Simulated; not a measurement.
## Run report: C$_{4}$H$_{12}$HfO$_{4}$ (charge +1), single-point calculation

System: C$_{4}$H$_{12}$HfO$_{4}$ (Hf(OMe)4), charge +1, multiplicity 2.
Method: UKS SPW92/def2-mTZVP.

Some settings of this run were made unusual or wrong on purpose. The geometry comes from this level: PBE-D4/def2-SVP.

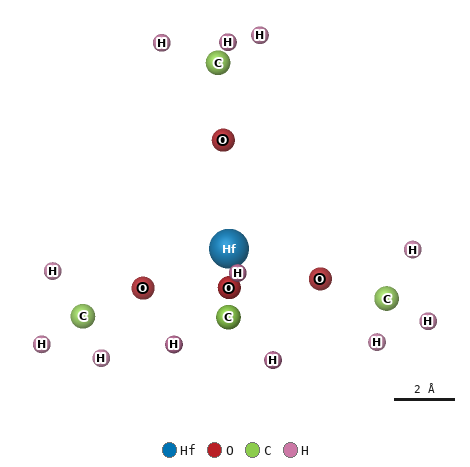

The structure (ball-and-stick view, seen at a tilt).

## Input
```yaml
crystal:
  periodic: [false, false, false]
  atoms:
    - {symbol: Hf, position_ang: [-0.000259, 0.000218, 0.000153]}
    - {symbol: O, position_ang: [1.415707, -1.188393, 3.181803]}
    - {symbol: C, position_ang: [2.470171, -2.085794, 5.414377]}
    - {symbol: H, position_ang: [1.619023, -3.927932, 5.982160]}
    - {symbol: H, position_ang: [2.169893, -0.734752, 7.003109]}
    - {symbol: H, position_ang: [4.547416, -2.382312, 5.220833]}
    - {symbol: O, position_ang: [2.499954, -0.379525, -2.672995]}
    - {symbol: C, position_ang: [4.229517, -0.661363, -4.630274]}
    - {symbol: H, position_ang: [3.685781, -2.238335, -5.917828]}
    - {symbol: H, position_ang: [6.159086, -1.081809, -3.895732]}
    - {symbol: H, position_ang: [4.364766, 1.088498, -5.796439]}
    - {symbol: O, position_ang: [-0.926053, 3.547318, 0.318412]}
    - {symbol: C, position_ang: [-1.532727, 6.088053, 0.598100]}
    - {symbol: H, position_ang: [-1.461174, 6.679311, 2.619383]}
    - {symbol: H, position_ang: [-3.474061, 6.496839, -0.111617]}
    - {symbol: H, position_ang: [-0.197374, 7.320672, -0.468573]}
    - {symbol: O, position_ang: [-2.990272, -1.978760, -0.826776]}
    - {symbol: C, position_ang: [-5.166809, -3.340979, -1.382295]}
    - {symbol: H, position_ang: [-5.799218, -4.488605, 0.267932]}
    - {symbol: H, position_ang: [-4.854452, -4.665772, -2.990715]}
    - {symbol: H, position_ang: [-6.758877, -2.066617, -1.913000]}
basis:
  gaussian: {orbitals: def2-mTZVP}
total_charge: 1
magnetization: {spin_polarized: true, initial_magnetization: 1}
hamiltonian: {xc: {name: SPW92}}
scf: {lower_state_search: off}
output: {forces: true}
```

Machine: 4 threads of Arm Neoverse N1, 23 GiB of memory available, shared host.

Command:
```bash
dft run in.yaml --threads 4 --pin off --events-out ev --progress --plain --max-ram 4787MiB
```

## Output
```
Functional definition: SPW92
  name "SPW92"
  cite "Dirac, Proc. Camb. Phil. Soc. 26, 376 (1930) doi:10.1017/S0305004100016108"
  cite "Slater, Phys. Rev. 81, 385 (1951) doi:10.1103/PhysRev.81.385"
  cite "Perdew & Wang, Phys. Rev. B 45, 13244 (1992) doi:10.1103/PhysRevB.45.13244"
  exchange = slater_x
  correlation = pw_c
these checks for a lower state are left out or cut short: stability, starts, cluster_reference, orbital_swaps, neighbouring_geometries, increment
2200 factors; their error is unknown
mean field evaluation 1: about -13510.7084 eV, gradient 1.5e2 eV
mean field evaluation 2: about -11569.6243 eV, gradient 3.2e2 eV
mean field evaluation 4: about -12383.7298 eV, gradient 2.7e2 eV
mean field evaluation 8: about -13651.7304 eV, gradient 1.0e1 eV
mean field evaluation 16: about -13655.1822 eV, gradient 1.4e1 eV
mean field evaluation 32: about -13656.3050 eV, gradient 1.3e-3 eV
mean field -13656.30499118 eV, -501.8599518501 hartree, gradient 2.7e-6 eV, S^2 5.378801; 0 other end points of the search recorded, 0 dependent functions left out
the calculation of the forces begins
reference -13656.30512715 eV, -501.8599568468 hartree; 40, 39 occupied and 204, 205 virtual orbitals, 2200 factors
Total energy: -13656.30512715 eV, -501.8599568468 hartree
Atom 0 at    -0.000259     0.000218     0.000153 Å, force    -0.063602    -0.131227     0.097116 eV/Å
Atom 1 at     1.415707    -1.188393     3.181803 Å, force     0.223969    -0.134973     0.319148 eV/Å
Atom 2 at     2.470171    -2.085794     5.414377 Å, force     0.830393    -0.705492     1.786891 eV/Å
Atom 3 at     1.619023    -3.927932     5.982160 Å, force     1.013014     2.386884    -0.868787 eV/Å
Atom 4 at     2.169893    -0.734752     7.003109 Å, force     0.329837    -1.672889    -2.193989 eV/Å
Atom 5 at     4.547416    -2.382312     5.220833 Å, force    -2.749766     0.447854     0.108558 eV/Å
Atom 6 at     2.499954    -0.379525    -2.672995 Å, force     0.362552     0.043832    -0.350406 eV/Å
Atom 7 at     4.229517    -0.661363    -4.630274 Å, force     1.351162    -0.197118    -1.463543 eV/Å
Atom 8 at     3.685781    -2.238335    -5.917828 Å, force     0.548520     1.917916     1.667465 eV/Å
Atom 9 at     6.159086    -1.081809    -3.895732 Å, force    -2.594450     0.593627    -0.823727 eV/Å
Atom 10 at     4.364766     1.088498    -5.796439 Å, force    -0.260381    -2.225302     1.639724 eV/Å
Atom 11 at    -0.926053     3.547318     0.318412 Å, force    -0.096611     0.495514    -0.049824 eV/Å
Atom 12 at    -1.532727     6.088053     0.598100 Å, force    -0.488548     1.931742     0.174122 eV/Å
Atom 13 at    -1.461174     6.679311     2.619383 Å, force    -0.046643    -0.864635    -2.450018 eV/Å
Atom 14 at    -3.474061     6.496839    -0.111617 Å, force     2.557860    -0.682064     0.868198 eV/Å
Atom 15 at    -0.197374     7.320672    -0.468573 Å, force    -1.698361    -1.745689     1.332381 eV/Å
Atom 16 at    -2.990272    -1.978760    -0.826776 Å, force    -0.368582    -0.154567    -0.104242 eV/Å
Atom 17 at    -5.166809    -3.340979    -1.382295 Å, force    -1.725046    -1.096410    -0.448879 eV/Å
Atom 18 at    -5.799218    -4.488605     0.267932 Å, force     0.939272     1.547888    -2.050357 eV/Å
Atom 19 at    -4.854452    -4.665772    -2.990715 Å, force    -0.263114     1.803928     2.095908 eV/Å
Atom 20 at    -6.758877    -2.066617    -1.913000 Å, force     2.198523    -1.558818     0.714260 eV/Å
Dipole moment:     0.001034     0.002390    -0.001379 e Å
Checks for a lower state left out: stability, starts, cluster_reference, orbital_swaps, neighbouring_geometries, increment
```

## What the run reported

| quantity | value |
| --- | --- |
| outcome | converged |
| total energy | −13656.3051 eV |
| ⟨S²⟩ | 5.379 |
| largest force (length of the vector) | 2.788 eV/Å |
| wall time | 23 s (CPU time 85 s) |
| peak memory | 0.67 GiB |

## What went wrong

The input was spoiled on purpose: the coordinates are scaled as if typed in the wrong unit. The program still converged; that alone doesn't make its numbers results for the intended system. ⟨S²⟩ is 5.38 against 0.75 for a pure state: the solution is spin-contaminated.
